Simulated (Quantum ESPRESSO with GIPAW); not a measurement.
# Why Y(2) and Y(1) differ in the NMR of Y₂SiO₅

Y₂SiO₅ in the monoclinic space group P2₁/c. GIPAW with PBEsol, as programmed for Quantum ESPRESSO, gave the shielding tensors, with the atoms as given. The method adds up four parts: the currents of the core electrons, of the valence electrons as smooth waves, and two corrections for what these waves miss close to the nucleus, one diamagnetic and one paramagnetic.

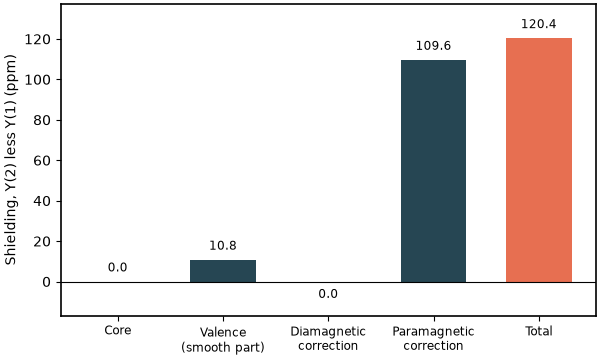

| site | neighbours | core | valence | diamagnetic corr. | paramagnetic corr. | shielding (ppm) |
| --- | --- | --- | --- | --- | --- | --- |
| Y(1) | seven O at 2.22 to 2.51 Å | 3553.1 | 56.6 | −28.2 | −1194.9 | 2386.6 |
| Y(2) | eight O at 2.24 to 2.64 Å | 3553.1 | 67.4 | −28.2 | −1085.2 | 2506.9 |

Y(2) is shielded by 120.4 ppm more than Y(1). Most of this, 109.6 ppm, comes from the paramagnetic correction. The core, though it shields strongly, is taken from the free atom and drops out of the difference. Paramagnetic currents need empty states that the field can mix in, so they answer to bonding far more than diamagnetic ones do.

Values given without a source come from calculations.

The run (Quantum ESPRESSO's gipaw.x, NMR shieldings, PBEsol, Y2SiO5, 32 atoms, k-mesh 2×2×2, cutoff 55 Ry) took 15 min on 8 MPI ranks of Arm Neoverse V2, shared host. The earlier runs whose files it reads are not counted.

[This study's Quantum ESPRESSO runs used a patched development version (8.0dev).]
